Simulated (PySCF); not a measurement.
## AlCo: charges calculation (part 1 of 2)

- system: AlCo (Pm-3m, 2 atoms in the cell)
- method: Kohn-Sham DFT of a periodic cell in Gaussian orbitals, PBE, DZVP-MOLOPT-SR/GTH-PBE, spin-polarised (PySCF 2.14.0)

The structure derives from a Materials Project entry. It belongs to a series of runs on one base structure; here: spin order = ferromagnetic start, larger moments.

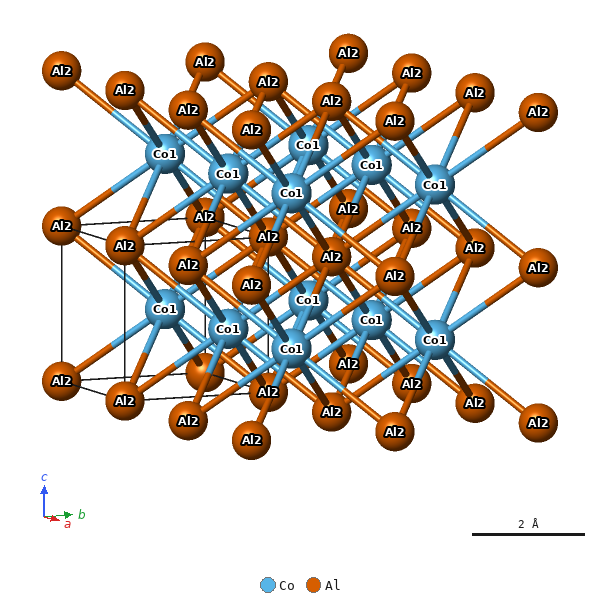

*The input geometry (ball-and-stick view of the cell of the calculation, repeated 3 × 2 × 2, seen slightly off an axis; atoms are numbered from 1 in the order of the input). An atom can appear more than once, as a periodic image.*

Near neighbours in the periodic cell (some may lie outside the picture): Co has 8 Al at 2.44 Å; Al has 8 Co at 2.44 Å.

### Input
```python
import json
import numpy as np
from pyscf.pbc import gto, scf, dft, df
from pyscf.pbc.tools import pyscf_ase
import spglib
from ase import Atoms
from ase.io import read

conv = read('AlCo.cif')
a, x, z = spglib.find_primitive((conv.cell[:], conv.get_scaled_positions(), conv.numbers), symprec=1e-4)
atoms = Atoms(z, cell=a, scaled_positions=x, pbc=True)
cell = pyscf_ase.cell_from_ase(atoms)
cell.basis = {'Al': 'DZVP-MOLOPT-SR-GTH-q3', 'Co': 'DZVP-MOLOPT-SR-GTH-q17'}
cell.pseudo = {'Al': 'GTH-PBE-q3', 'Co': 'GTH-PBE-q17'}
cell.ke_cutoff = 250  # hartree
cell.exp_to_discard = 0.02
cell.precision = 1e-08
cell.space_group_symmetry = True
cell.symmorphic = False
cell.max_memory = 5880  # MB
cell.verbose = 4
cell.build()

res = {}
kpts = cell.make_kpts([2, 2, 2], space_group_symmetry=True, time_reversal_symmetry=False)
cell.space_group_symmetry = False  # the mesh holds the operations; no search on the supercells of the integral code
mf = dft.KUKS(cell, kpts, xc='pbe')
mf = mf.multigrid_numint()
mf = mf.smearing(sigma=0.00183747, method='fermi')  # hartree
mf.conv_tol = 1e-07
mf.max_cycle = 60
mf.damp = 0.85
mf.diis_start_cycle = 12

# start: the atomic guess with the open shell of each site polarised
moments = [3.5, 0.0]
shells = ['d', 'p']
dm = mf.get_init_guess()
dm = dm[0] + dm[1]
pop = np.einsum('kij,kji->i', dm, mf.get_ovlp()).real / len(dm)
p = np.zeros(cell.nao)
for i in range(cell.natm):
    idx = [j for j, l in enumerate(cell.ao_labels(fmt=None)) if l[0] == i and l[2][-1] == shells[i]]
    p[idx] = np.clip(moments[i] / max(pop[idx].sum(), 0.1), -1, 1)
w = (p[:, None] + p) / 2
dm0 = np.array([dm * (1 + w) / 2, dm * (1 - w) / 2])

# first stage: moment held at 4 a cell, wide smearing
sigma, tol, cycles = mf.sigma, mf.conv_tol, mf.max_cycle
mf.nelec = (12 * 8, 8 * 8)
mf.fix_spin, mf.sigma, mf.conv_tol, mf.max_cycle = True, 0.01, 1e-4, 20
mf.kernel(dm0)
dm0 = mf.make_rdm1()
mf.fix_spin, mf.sigma, mf.conv_tol, mf.max_cycle = False, sigma, tol, cycles

mf.kernel(dm0)
res.update(converged=bool(mf.converged), e_tot=mf.e_tot, nelec=cell.nelectron, nao=cell.nao, mesh=list(map(int, cell.mesh)), a=cell.lattice_vectors().tolist(), coords=cell.atom_coords().tolist(),
           mo_energy=[[x.tolist() for x in s] for s in mf.mo_energy], mo_occ=[[x.tolist() for x in s] for s in mf.mo_occ])
res.update(e_free=mf.e_free, e_zero=mf.e_zero)
res.update(kpts=kpts.kpts_scaled_ibz.tolist(), weights=kpts.weights_ibz.tolist())
res['parts'] = {k: float(np.real(v)) for k, v in mf.scf_summary.items() if np.isscalar(v)}
json.dump(res, open('results.json', 'w'))
if not mf.converged:
    raise SystemExit('SCF not converged')

print('levels (eV)')
for i, kp in enumerate(res['kpts'][:40]):
    for s in (0, 1):
        print('k %7.4f %7.4f %7.4f %s ' % (*kp, 'ud'[s]), ' '.join('%.3f' % (x * 27.211386) for x in res['mo_energy'][s][i][:18]))

mf = mf.to_khf()  # unfold to the whole mesh
kpts = mf.kpts
# Mulliken populations
dm, s = np.asarray(mf.make_rdm1()), np.asarray(mf.get_ovlp())
sites = cell.aoslice_by_atom()[:, 2:]
pop = np.einsum('skij,kji->si', dm, s).real / len(kpts)
res['moments'] = [(pop[0] - pop[1])[a0:a1].sum() for a0, a1 in sites]
tot = pop[0] + pop[1]
res['mulliken'] = [cell.atom_charge(i) - tot[a0:a1].sum() for i, (a0, a1) in enumerate(sites)]
print('Mulliken charges', np.round(res['mulliken'], 5))
print('Mulliken moments', np.round(res['moments'], 5))
res['meta_lowdin'] = mf.mulliken_meta()[1].tolist()
res['done'] = True
json.dump(res, open('results.json', 'w'))
```

### File AlCo.cif
```
data_AlCo
_cell_length_a 2.81940321
_cell_length_b 2.81940321
_cell_length_c 2.81940321
_cell_angle_alpha 90.00000000
_cell_angle_beta 90.00000000
_cell_angle_gamma 90.00000000
_space_group_name_H-M_alt 'Pm-3m'
_space_group_name_Hall '-P 4 2 3'
_space_group_IT_number 221
loop_
_space_group_symop_operation_xyz
'x,y,z'
'-x,-y,-z'
'-y,x,z'
'y,-x,-z'
'-x,-y,z'
'x,y,-z'
'y,-x,z'
'-y,x,-z'
'x,-y,-z'
'-x,y,z'
'-y,-x,-z'
'y,x,z'
'-x,y,-z'
'x,-y,z'
'y,x,-z'
'-y,-x,z'
'z,x,y'
'-z,-x,-y'
'z,-y,x'
'-z,y,-x'
'z,-x,-y'
'-z,x,y'
'z,y,-x'
'-z,-y,x'
'-z,x,-y'
'z,-x,y'
'-z,-y,-x'
'z,y,x'
'-z,-x,y'
'z,x,-y'
'-z,y,x'
'z,-y,-x'
'y,z,x'
'-y,-z,-x'
'x,z,-y'
'-x,-z,y'
'-y,z,-x'
'y,-z,x'
'-x,z,y'
'x,-z,-y'
'-y,-z,x'
'y,z,-x'
'-x,-z,-y'
'x,z,y'
'y,-z,-x'
'-y,z,x'
'x,-z,y'
'-x,z,-y'
loop_
_atom_site_label
_atom_site_type_symbol
_atom_site_symmetry_multiplicity
_atom_site_Wyckoff_symbol
_atom_site_fract_x
_atom_site_fract_y
_atom_site_fract_z
_atom_site_occupancy
Co1 Co 1 b 0.5000000000 0.5000000000 0.5000000000 1
Al1 Al 1 a 0.0000000000 0.0000000000 0.0000000000 1
```

Run as:
```bash
OMP_NUM_THREADS=4 python -u run.py > log
```

### Log
```
Discarded 0 diffused primitive functions, 0 contracted functions

PySCF version 2.14.0

[INPUT] verbose = 4
[INPUT] num. atoms = 2
[INPUT] num. electrons = 20
[INPUT] charge = 0
[INPUT] spin (= nelec alpha-beta = 2S) = 0
[INPUT] symmetry False subgroup None
[INPUT] Mole.unit = angstrom
[INPUT] Symbol           X                Y                Z      unit          X                Y                Z       unit  Magmom
[INPUT]  1 Co     1.409701605000   1.409701605000   1.409701605000 AA    2.663949950810   2.663949950810   2.663949950810 Bohr   0.0
[INPUT]  2 Al     0.000000000000   0.000000000000   0.000000000000 AA    0.000000000000   0.000000000000   0.000000000000 Bohr   0.0

nuclear repulsion = -87.0241685233421
number of shells = 7
number of NR pGTOs = 132
number of NR cGTOs = 39
basis = {'Al': 'DZVP-MOLOPT-SR-GTH-q3', 'Co': 'DZVP-MOLOPT-SR-GTH-q17'}
ecp = {}
lattice vectors  a1 [5.327899902, 0.000000000, 0.000000000]
                 a2 [0.000000000, 5.327899902, 0.000000000]
                 a3 [0.000000000, 0.000000000, 5.327899902]
dimension = 3
low_dim_ft_type = None
Cell volume = 151.241
exp_to_discard = 0.02
rcut = 27.229878652853927 (nimgs = [6 6 6])
precision = 1e-08
pseudo = {'Al': 'GTH-PBE-q3', 'Co': 'GTH-PBE-q17'}
ke_cutoff = 250
    = [39 39 39] mesh (59319 PWs)
[Cell] Point group symbol:  m-3m
time reversal: False
k-points in IBZ                         weights
  0:  0.000000,  0.000000,  0.000000    1/8
  1:  0.500000,  0.000000,  0.000000    3/8
  2:  0.500000,  0.500000,  0.000000    3/8
  3:  0.500000,  0.500000,  0.500000    1/8

******** <class 'pyscf.pbc.scf.smearing.SmearingKsymAdaptedKUKS'> ********
method = SmearingKsymAdaptedKUKS
initial guess = minao
damping factor = 0.85
level_shift factor = 0
DIIS = <class 'pyscf.scf.diis.CDIIS'>
diis_start_cycle = 12
diis_space = 8
diis_damp = 0
SCF conv_tol = 0.0001
SCF conv_tol_grad = None
SCF max_cycles = 20
direct_scf = True
direct_scf_tol = 1e-13

******** PBC SCF flags ********
N kpts (BZ) = 8
N kpts (IBZ) = 4
Exchange divergence treatment (exxdiv) = ewald
    madelung (= occupied orbital energy shift) = 0.26626790404021566
    Total energy shift due to Ewald probe charge = -1/2 * Nelec*madelung = -2.6626790404
DF object = <pyscf.pbc.df.fft.FFTDF object>
number of electrons per unit cell  alpha = 96 beta = 64
XC functionals = pbe
small_rho_cutoff = 0
Uniform grid, mesh = [39 39 39]
Set gradient conv threshold to 0.01
nelec by numeric integration = [11.75079511  8.25108252]
init E= -147.341732310138
    sigma = 0.01  Optimized mu_alpha = 0.979250721771  entropy = 2.41649708073
    sigma = 0.01  Optimized mu_beta  = 0.780907235694  entropy = 2.41649708073
nelec by numeric integration = [12.  8.]
    Total E(T) = -139.48409785492  Free energy = -139.508262825728  E0 = -139.496180340324
cycle= 1 E= -139.48409785492  delta_E= 7.86  |g|= 14.3  |ddm|= 26.2
    sigma = 0.01  Optimized mu_alpha = 0.769989736159  entropy = 1.38898165439
    sigma = 0.01  Optimized mu_beta  = 0.62154808673  entropy = 1.38898165439
nelec by numeric integration = [12.  8.]
    Total E(T) = -146.855592642177  Free energy = -146.869482458721  E0 = -146.862537550449
cycle= 2 E= -146.855592642177  delta_E= -7.37  |g|= 3.63  |ddm|= 20.9
    sigma = 0.01  Optimized mu_alpha = 0.735743327696  entropy = 1.5459448905
    sigma = 0.01  Optimized mu_beta  = 0.534736819295  entropy = 1.5459448905
nelec by numeric integration = [12.  8.]
    Total E(T) = -147.291895169417  Free energy = -147.307354618322  E0 = -147.29962489387
cycle= 3 E= -147.291895169417  delta_E= -0.436  |g|= 1.34  |ddm|= 5.83
    sigma = 0.01  Optimized mu_alpha = 0.72367682269  entropy = 1.79616434192
    sigma = 0.01  Optimized mu_beta  = 0.499654684075  entropy = 1.79616434192
nelec by numeric integration = [12.  8.]
    Total E(T) = -147.35656880065  Free energy = -147.374530444069  E0 = -147.36554962236
cycle= 4 E= -147.35656880065  delta_E= -0.0647  |g|= 0.438  |ddm|= 3.71
    sigma = 0.01  Optimized mu_alpha = 0.718383777231  entropy = 1.9898247428
    sigma = 0.01  Optimized mu_beta  = 0.488806135343  entropy = 1.9898247428
nelec by numeric integration = [12.  8.]
    Total E(T) = -147.364003611502  Free energy = -147.38390185893  E0 = -147.373952735216
cycle= 5 E= -147.364003611502  delta_E= -0.00743  |g|= 0.0715  |ddm|= 0.852
    sigma = 0.01  Optimized mu_alpha = 0.716059870339  entropy = 2.01903396354
    sigma = 0.01  Optimized mu_beta  = 0.487437234224  entropy = 2.01903396354
nelec by numeric integration = [12.  8.]
    Total E(T) = -147.363936891587  Free energy = -147.384127231222  E0 = -147.374032061404
cycle= 6 E= -147.363936891587  delta_E= 6.67e-05  |g|= 0.0634  |ddm|= 0.0676
    sigma = 0.01  Optimized mu_alpha = 0.714365262059  entropy = 2.02546767349
    sigma = 0.01  Optimized mu_beta  = 0.487266977415  entropy = 2.02546767349
nelec by numeric integration = [12.  8.]
    Total E(T) = -147.363944346459  Free energy = -147.384199023194  E0 = -147.374071684827
cycle= 7 E= -147.363944346459  delta_E= -7.45e-06  |g|= 0.0546  |ddm|= 0.146
    sigma = 0.01  Optimized mu_alpha = 0.712914964491  entropy = 2.03115054046
    sigma = 0.01  Optimized mu_beta  = 0.487122279113  entropy = 2.03115054046
nelec by numeric integration = [12.  8.]
    Total E(T) = -147.363942437702  Free energy = -147.384253943106  E0 = -147.374098190404
cycle= 8 E= -147.363942437702  delta_E= 1.91e-06  |g|= 0.0472  |ddm|= 0.132
    sigma = 0.01  Optimized mu_alpha = 0.711674093204  entropy = 2.03614545429
    sigma = 0.01  Optimized mu_beta  = 0.487000874371  entropy = 2.03614545429
nelec by numeric integration = [12.  8.]
    Total E(T) = -147.363934603517  Free energy = -147.384296058059  E0 = -147.374115330788
cycle= 9 E= -147.363934603517  delta_E= 7.83e-06  |g|= 0.0408  |ddm|= 0.118
    sigma = 0.01  Optimized mu_alpha = 0.710612284974  entropy = 2.04053879016
    sigma = 0.01  Optimized mu_beta  = 0.486899249725  entropy = 2.04053879016
nelec by numeric integration = [12.  8.]
    Total E(T) = -147.363923039377  Free energy = -147.384328427279  E0 = -147.374125733328
cycle= 10 E= -147.363923039377  delta_E= 1.16e-05  |g|= 0.0354  |ddm|= 0.105
    sigma = 0.01  Optimized mu_alpha = 0.709703545375  entropy = 2.04440654904
    sigma = 0.01  Optimized mu_beta  = 0.486814399781  entropy = 2.04440654904
nelec by numeric integration = [12.  8.]
    Total E(T) = -147.363909293779  Free energy = -147.384353359269  E0 = -147.374131326524
cycle= 11 E= -147.363909293779  delta_E= 1.37e-05  |g|= 0.0307  |ddm|= 0.0939
    sigma = 0.01  Optimized mu_alpha = 0.704498027659  entropy = 2.06638172306
    sigma = 0.01  Optimized mu_beta  = 0.486344941556  entropy = 2.06638172306
nelec by numeric integration = [12.  8.]
    Total E(T) = -147.363771004347  Free energy = -147.384434821577  E0 = -147.374102912962
cycle= 12 E= -147.363771004347  delta_E= 0.000138  |g|= 0.0061  |ddm|= 0.582
    sigma = 0.01  Optimized mu_alpha = 0.704313293979  entropy = 2.07264459947
    sigma = 0.01  Optimized mu_beta  = 0.486386740916  entropy = 2.07264459947
nelec by numeric integration = [12.  8.]
    Total E(T) = -147.363712818944  Free energy = -147.384439264939  E0 = -147.374076041942
cycle= 13 E= -147.363712818944  delta_E= 5.82e-05  |g|= 0.00205  |ddm|= 0.103
    sigma = 0.01  Optimized mu_alpha = 0.704263141509  entropy = 2.07189188351
    sigma = 0.01  Optimized mu_beta  = 0.486564107387  entropy = 2.07189188351
nelec by numeric integration = [12.  8.]
    Total E(T) = -147.363718775856  Free energy = -147.384437694691  E0 = -147.374078235274
```
